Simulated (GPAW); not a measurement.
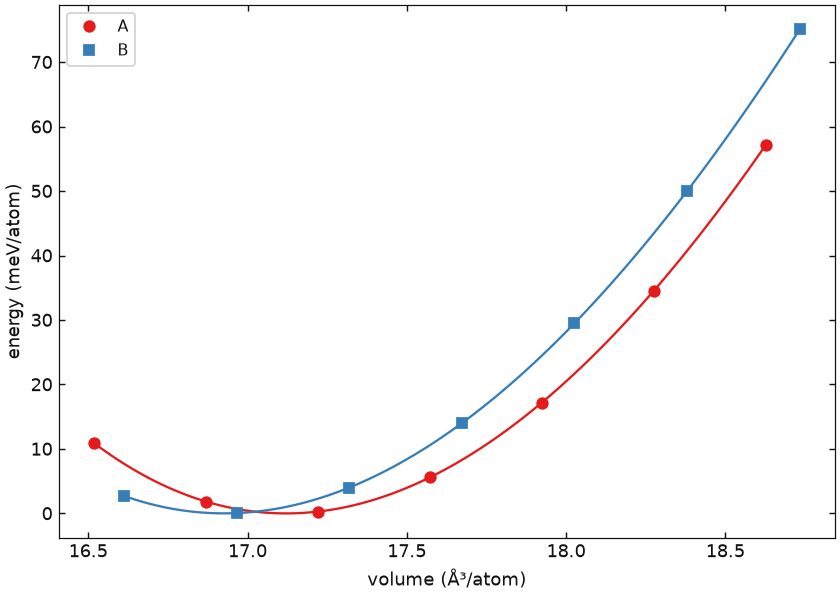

The figure compares two calculations of the energy against volume, each curve from its own zero. The first is for TaTi, space group Cmmm (No. 65).

The cell holds 2 atoms.

Method: PAW DFT in plane waves, on a grid or in atomic orbitals, no spin polarisation; energies at scaled volumes of the given cell, shape and fractions fixed, counted from the fit's minimum, third-order Birch-Murnaghan fit (GPAW 26.7.0). Level: PBEsol.

k mesh 10×10×6; occupations Fermi–Dirac; smearing width 0.05 eV; potentials PAW data sets made by gpaw setup for the functional; wave cutoff 600 eV; program settings basis pw.

In the second, Ta is replaced by Nb on all its sites, which gives TiNb in the same structure.

Q: Which of A and B is the second calculation, and what did the change do?

A: B. The equilibrium volume falls from 17.12 to 16.93 Å³/atom (−1.1 %) and the bulk modulus falls from 156 to 145 GPa (−7.1 %).

For both, limits of the calculation: shape and atomic fractions are frozen while scaling, which makes layered, chain and framework solids too stiff.

V0 and the bulk modulus come from third-order Birch–Murnaghan fits.

Timing: two timed runs behind this (PBEsol equation of state; inputs of 2 atoms) needed 3.6 min of wall time each, on one thread of AMD EPYC 9R45 (Zen 5). The hosts were shared with other jobs.
